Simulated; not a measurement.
# [WS4]2-: single points with varied inputs, part 2 of 2

Gaussian basis; the settings change from run to run. Earlier steps stand in the parts before.

**8. BLYP/def2-SVP**

Set apart from the defaults: D4 dispersion.

The input, in.yaml:

```yaml
crystal:
  periodic: [false, false, false]
  atoms:
    - {symbol: W, position_ang: [0.000053, -0.000011, -0.000024]}
    - {symbol: S, position_ang: [0.010446, -0.017539, 2.218381]}
    - {symbol: S, position_ang: [2.088190, 0.010292, -0.749602]}
    - {symbol: S, position_ang: [-1.053435, 1.815219, -0.719701]}
    - {symbol: S, position_ang: [-1.045255, -1.807962, -0.749043]}
basis:
  gaussian: {orbitals: def2-SVP}
total_charge: -2
hamiltonian: {xc: {name: BLYP}, dispersion: d4}
```

Started as:

```bash
dft run in.yaml --threads 2 --pin off --events-out ev --progress --plain --max-ram 4352MiB
```

The log of the run:

```text
Functional definition: BLYP
  name "BLYP"
  cite "Becke, Phys. Rev. A 38, 3098 (1988) doi:10.1103/PhysRevA.38.3098"
  cite "Lee, Yang & Parr, Phys. Rev. B 37, 785 (1988) doi:10.1103/PhysRevB.37.785"
  parameter beta = 0.0042
  parameter a = 0.04918
  parameter b = 0.132
  parameter c = 0.2533
  parameter d = 0.349
  exchange = b88_x(beta = beta)
  correlation = lyp_c(a = a, b = b, c = c, d = d)
1127 factors; their error is unknown
mean field evaluation 1: about -45147.9266 eV, gradient 6.4e1 eV
mean field evaluation 2: about -44963.1463 eV, gradient 2.6e2 eV
mean field evaluation 4: about -45159.2115 eV, gradient 1.0e1 eV
mean field evaluation 8: about -45159.4568 eV, gradient 8.1e-2 eV
mean field -45159.37726075 eV, -1659.5765042074 hartree, gradient 4.1e-5 eV, S^2 0.000000; 0 other end points of the search recorded, 0 dependent functions left out
reference -45159.37763270 eV, -1659.5765178760 hartree; 40, 40 occupied and 64, 64 virtual orbitals, 1127 factors
Total energy: -45160.09699637 eV, -1659.6029540035 hartree
```

Run time: 1.4 s. Hardware: 2 threads of Intel Xeon Platinum 8375C at 2.90GHz, shared host.

**9. wB97M-V/def2-mTZVPP**

This run has charge -1, multiplicity 2, a point charge of 1.00 e beside it.

in.yaml: that of step 8 with these lines changed.

```diff
@@ -9,4 +9,5 @@
 basis:
-  gaussian: {orbitals: def2-SVP}
-total_charge: -2
-hamiltonian: {xc: {name: BLYP}, dispersion: d4}
+  gaussian: {orbitals: def2-mTZVPP, point_charges: [{charge: 1.00, position_ang: [5.596, 0.062, 0.980]}]}
+total_charge: -1
+magnetization: {spin_polarized: true, initial_magnetization: 1}
+hamiltonian: {xc: {name: wB97M-V}}
```

Launched as before.

The log of the run, cut to the lines that bear on the results:

```text
Functional definition: wB97M-V
  name "wB97M-V"
  cite "Mardirossian & Head-Gordon, J. Chem. Phys. 144, 214110 (2016) doi:10.1063/1.4952647"
  cite "Becke, J. Chem. Phys. 107, 8554 (1997) doi:10.1063/1.475007"
  cite "Vydrov & Van Voorhis, J. Chem. Phys. 133, 244103 (2010) doi:10.1063/1.3521275"
  # Of w^i u^j: cxij and so on, Table III.
[...]
  gx(w, u) = 1 - cx + cx01*u + cx10*w
  gss(w, u) = css00 + css04*u^4 + css10*w + css20*w^2 + css43*w^4*u^3
  gos(w, u) = cos00 + cos10*w + (cos20 + cos21*u)*w^2 + (cos60 + cos61*u)*w^6
[...]
      + integral(e_c_pw_mod_opposite_spin*gos(b97_w_opposite, b97_u_opposite)) + vv10(b, c)
1374 factors; integrals over basis functions are off by at most 1.8e-4 eV
351 factors; integrals over basis functions are off by at most 1.2e-5 eV
[...]
mean field -45172.64115985 eV, -1660.0639435086 hartree, gradient 6.7e-6 eV, S^2 0.829497; 6 other end points of the search recorded, 0 dependent functions left out
reference -45172.64120238 eV, -1660.0639450715 hartree; 40, 39 occupied and 104, 105 virtual orbitals, 1374 factors
Total energy: -45172.64120238 eV, -1660.0639450715 hartree
```

Run time: 64 s. Hardware: 2 threads of Intel Xeon Platinum 8375C at 2.90GHz, shared host; peak memory 1.1 GiB.

⟨S²⟩ 0.829.

**10. B2GP-PLYP/def2-SVP**

in.yaml: that of step 9 with these lines changed.

```diff
@@ -9,5 +9,6 @@
 basis:
-  gaussian: {orbitals: def2-mTZVPP, point_charges: [{charge: 1.00, position_ang: [5.596, 0.062, 0.980]}]}
-total_charge: -1
-magnetization: {spin_polarized: true, initial_magnetization: 1}
-hamiltonian: {xc: {name: wB97M-V}}
+  gaussian: {orbitals: def2-SVP}
+total_charge: -2
+hamiltonian: {xc: {name: B2GP-PLYP}}
+scf: {omitted_lower_state_checks: [starts]}
+output: {forces: true}
```

The command is unchanged.

The log of the run, cut to the lines that bear on the results:

```text
Functional definition: B2GP-PLYP
  name "B2GP-PLYP"
  cite "Karton, Tarnopolsky, Lamère, Schatz & Martin, J. Phys. Chem. A 112, 12868 (2008) doi:10.1021/jp801805p"
  cite "Becke, Phys. Rev. A 38, 3098 (1988) doi:10.1103/PhysRevA.38.3098"
  cite "Lee, Yang & Parr, Phys. Rev. B 37, 785 (1988) doi:10.1103/PhysRevB.37.785"
[...]
949 factors; integrals over basis functions are off by at most 1.2e-3 eV
[...]
mean field -45123.08884190 eV, -1658.2429294118 hartree, gradient 3.1e-6 eV, S^2 0.000000; 0 other end points of the search recorded, 0 dependent functions left out
20 core orbitals not correlated: weight in the atoms' cores, before any rotation towards them, 1.000 or more for the frozen orbitals, at most 0.000 for the correlated occupied ones
reference -45123.08897707 eV, -1658.2429343792 hartree; 20, 20 occupied and 64, 64 virtual orbitals, 949 factors
second order -29.92995680 eV of doubles, -0.00000000 eV of singles
[...]
Total energy: -45133.86376152 eV, -1658.6389004043 hartree
Atom 0 at     0.000053    -0.000011    -0.000024 Å, force    -0.002009     0.001714    -0.002876 eV/Å
Atom 1 at     0.010446    -0.017539     2.218381 Å, force     0.002780    -0.004160     0.435059 eV/Å
Atom 2 at     2.088190     0.010292    -0.749602 Å, force     0.407355     0.002732    -0.145815 eV/Å
Atom 3 at    -1.053435     1.815219    -0.719701 Å, force    -0.203947     0.351570    -0.140583 eV/Å
Atom 4 at    -1.045255    -1.807962    -0.749043 Å, force    -0.204180    -0.351855    -0.145785 eV/Å
Dipole moment:     0.000117    -0.000126     0.000244 e Å
Checks for a lower state left out: starts
```

Wall time 7 s (2 threads of Intel Xeon Platinum 8375C at 2.90GHz, shared host).

Largest force 0.435 eV/Å.

**11. r2SCAN/def2-mTZVP**

Options: a point charge of 0.50 e beside it, D3(BJ) dispersion.

in.yaml: that of step 10 with these lines changed.

```diff
@@ -9,5 +9,5 @@
 basis:
-  gaussian: {orbitals: def2-SVP}
+  gaussian: {orbitals: def2-mTZVP, point_charges: [{charge: 0.50, position_ang: [6.338, 0.230, 0.878]}]}
 total_charge: -2
-hamiltonian: {xc: {name: B2GP-PLYP}}
+hamiltonian: {xc: {name: r2SCAN}, dispersion: d3bj}
 scf: {omitted_lower_state_checks: [starts]}
```

Same command.

The log of the run, cut to the lines that bear on the results:

```text
Warning: the engine holds no damping parameters fitted to this dispersion correction and functional, so the run takes those fitted to r2scan beside the three-body term, which d3bj leaves out (hamiltonian.dispersion, under Limitations)
Functional definition: r2SCAN
  name "r2SCAN"
  cite "Furness, Kaplan, Ning, Perdew & Sun, J. Phys. Chem. Lett. 11, 8208 (2020) doi:10.1021/acs.jpclett.0c02405"
  cite "Furness, Kaplan, Ning, Perdew & Sun, J. Phys. Chem. Lett. 11, 9248 (2020) doi:10.1021/acs.jpclett.0c03077"
  parent r2scan
[...]
1246 factors; their error is unknown
[...]
mean field -45175.25754329 eV, -1660.1600938267 hartree, gradient 1.4e-5 eV, S^2 0.000000; 0 other end points of the search recorded, 0 dependent functions left out
[...]
reference -45175.25755309 eV, -1660.1600941867 hartree; 40, 40 occupied and 84, 84 virtual orbitals, 1246 factors
Total energy: -45175.33977059 eV, -1660.1631156240 hartree
Atom 0 at     0.000053    -0.000011    -0.000024 Å, force    -0.333530    -0.002462     0.060764 eV/Å
Atom 1 at     0.010446    -0.017539     2.218381 Å, force     0.043582    -0.000752     0.326041 eV/Å
Atom 2 at     2.088190     0.010292    -0.749602 Å, force     0.832693     0.013129    -0.173493 eV/Å
Atom 3 at    -1.053435     1.815219    -0.719701 Å, force    -0.079250     0.173651    -0.064531 eV/Å
Atom 4 at    -1.045255    -1.807962    -0.749043 Å, force    -0.077810    -0.167255    -0.065426 eV/Å
Dipole moment:    -0.281874    -0.007685    -0.003215 e Å
Checks for a lower state left out: starts
```

Run time: 5.5 s. Hardware: 2 threads of Intel Xeon Platinum 8375C at 2.90GHz, shared host.

Largest force 0.851 eV/Å.

**12. B2GP-PLYP/def2-mTZVP**

Options: a grid of angular degree 47.

in.yaml: that of step 11 with these lines changed.

```diff
@@ -9,6 +9,5 @@
 basis:
-  gaussian: {orbitals: def2-mTZVP, point_charges: [{charge: 0.50, position_ang: [6.338, 0.230, 0.878]}]}
+  gaussian: {orbitals: def2-mTZVP, final_grid: {core_spheres: 20, valence_spheres: 16, degree: 47}}
 total_charge: -2
-hamiltonian: {xc: {name: r2SCAN}, dispersion: d3bj}
+hamiltonian: {xc: {name: B2GP-PLYP}}
 scf: {omitted_lower_state_checks: [starts]}
-output: {forces: true}
```

Same command.

The log of the run, cut to the lines that bear on the results:

```text
Functional definition: B2GP-PLYP
  name "B2GP-PLYP"
  cite "Karton, Tarnopolsky, Lamère, Schatz & Martin, J. Phys. Chem. A 112, 12868 (2008) doi:10.1021/jp801805p"
  cite "Becke, Phys. Rev. A 38, 3098 (1988) doi:10.1103/PhysRevA.38.3098"
  cite "Lee, Yang & Parr, Phys. Rev. B 37, 785 (1988) doi:10.1103/PhysRevB.37.785"
[...]
1178 factors; integrals over basis functions are off by at most 2.6e-4 eV
[...]
mean field -45137.45598668 eV, -1658.7709122440 hartree, gradient 2.9e-6 eV, S^2 0.000000; 0 other end points of the search recorded, 0 dependent functions left out
20 core orbitals not correlated: weight in the atoms' cores, before any rotation towards them, 1.000 or more for the frozen orbitals, at most 0.000 for the correlated occupied ones
reference -45137.45610973 eV, -1658.7709167659 hartree; 20, 20 occupied and 84, 84 virtual orbitals, 1178 factors
second order -29.86449235 eV of doubles, -0.00000000 eV of singles
Total energy: -45148.20732698 eV, -1659.1660167123 hartree
Checks for a lower state left out: starts
```

It took 7 s on 2 threads of Intel Xeon Platinum 8375C at 2.90GHz, shared host.

**13. PBEsol/def2-mTZVP**

Options: D4 dispersion.

in.yaml: that of step 12 with these lines changed.

```diff
@@ -9,5 +9,5 @@
 basis:
-  gaussian: {orbitals: def2-mTZVP, final_grid: {core_spheres: 20, valence_spheres: 16, degree: 47}}
+  gaussian: {orbitals: def2-mTZVP}
 total_charge: -2
-hamiltonian: {xc: {name: B2GP-PLYP}}
-scf: {omitted_lower_state_checks: [starts]}
+hamiltonian: {xc: {name: PBEsol}, dispersion: d4}
+output: {forces: true}
```

Same command.

The log of the run, cut to the lines that bear on the results:

```text
Functional definition: PBEsol
  name "PBEsol"
  cite "Perdew et al., Phys. Rev. Lett. 100, 136406 (2008) doi:10.1103/PhysRevLett.100.136406"
  cite "Perdew, Burke & Ernzerhof, Phys. Rev. Lett. 77, 3865 (1996) doi:10.1103/PhysRevLett.77.3865"
  parent pbesol
[...]
1246 factors; their error is unknown
[...]
mean field -45086.26652159 eV, -1656.8897340992 hartree, gradient 6.0e-5 eV, S^2 0.000000; 0 other end points of the search recorded, 0 dependent functions left out
[...]
reference -45086.26655637 eV, -1656.8897353776 hartree; 40, 40 occupied and 84, 84 virtual orbitals, 1246 factors
Total energy: -45086.39117436 eV, -1656.8943150040 hartree
Atom 0 at     0.000053    -0.000011    -0.000024 Å, force    -0.001883     0.001613    -0.002713 eV/Å
Atom 1 at     0.010446    -0.017539     2.218381 Å, force     0.002226    -0.003257     0.326585 eV/Å
Atom 2 at     2.088190     0.010292    -0.749602 Å, force     0.305329     0.002193    -0.109227 eV/Å
Atom 3 at    -1.053435     1.815219    -0.719701 Å, force    -0.152567     0.263029    -0.105421 eV/Å
Atom 4 at    -1.045255    -1.807962    -0.749043 Å, force    -0.153104    -0.263577    -0.109225 eV/Å
Dipole moment:     0.000129    -0.000135     0.000257 e Å
```

Wall time 2.1 s (2 threads of Intel Xeon Platinum 8375C at 2.90GHz, shared host).

Largest force 0.327 eV/Å.

**14. All runs side by side**

| level | charge | multiplicity | geometry | functions | energy (eV) | time |
| --- | --- | --- | --- | --- | --- | --- |
| wB97X/def2-mTZVPP | -2 | 1 | shaken | 144 | -45173.461 | 10 s |
| HSE06/def2-TZVP | -2 | 1 | relaxed | 188 | -45159.369 | 7 s |
| B3LYP5/ANO-RCC-VTZP | -2 | 3 | relaxed | 240 | -482802.585 | 88 s |
| CAM-B3LYP/def2-SVP | -2 | 1 | relaxed | 104 | -45159.085 | 2.6 s |
| HSE06/def2-SVPD | -2 | 1 | scaled | 143 | -45247.267 | 3.6 s |
| PBE/def2-TZVPP | -2 | 1 | relaxed, point charge | 224 | -45161.072 | 3.7 s |
| BLYP/def2-SVP | -2 | 1 | relaxed | 104 | -45160.097 | 1.4 s |
| wB97M-V/def2-mTZVPP | -1 | 2 | relaxed, point charge | 144 | -45172.641 | 64 s |
| B2GP-PLYP/def2-SVP | -2 | 1 | relaxed | 104 | -45133.864 | 7 s |
| r2SCAN/def2-mTZVP | -2 | 1 | relaxed, point charge | 124 | -45175.340 | 5.5 s |
| B2GP-PLYP/def2-mTZVP | -2 | 1 | relaxed | 124 | -45148.207 | 7 s |
| PBEsol/def2-mTZVP | -2 | 1 | relaxed | 124 | -45086.391 | 2.1 s |

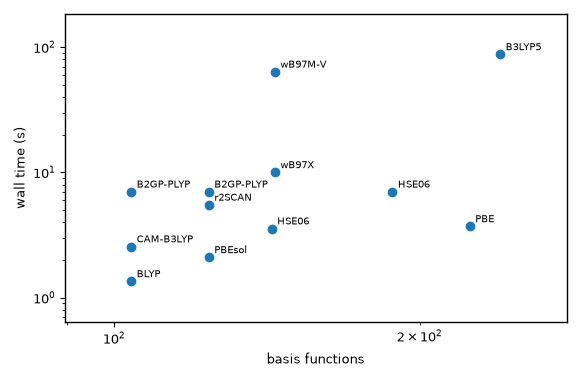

Wall time against the number of basis functions (shared host).

**15. What came out**

This closing draws on all 2 parts.

| quantity | value |
| --- | --- |
| runs | 12 |
| quickest | BLYP/def2-SVP, 1.4 s |
| slowest | B3LYP5/ANO-RCC-VTZP, 88 s |
| spread of total energies, same state and geometry | 73.7 eV |

In words: Run time spans a factor of 65, from BLYP/def2-SVP to B3LYP5/ANO-RCC-VTZP. The jobs differ in tasks and options as well as level. The totals spread over 74 eV; they can't be compared across methods or bases. At the PBE0-D4/def2-SVPD geometry and in the same state, runs without warnings or point charges leave forces up to 0.44 eV/Å (B2GP-PLYP/def2-SVP), against 1.5 eV/Å where the atoms were moved.
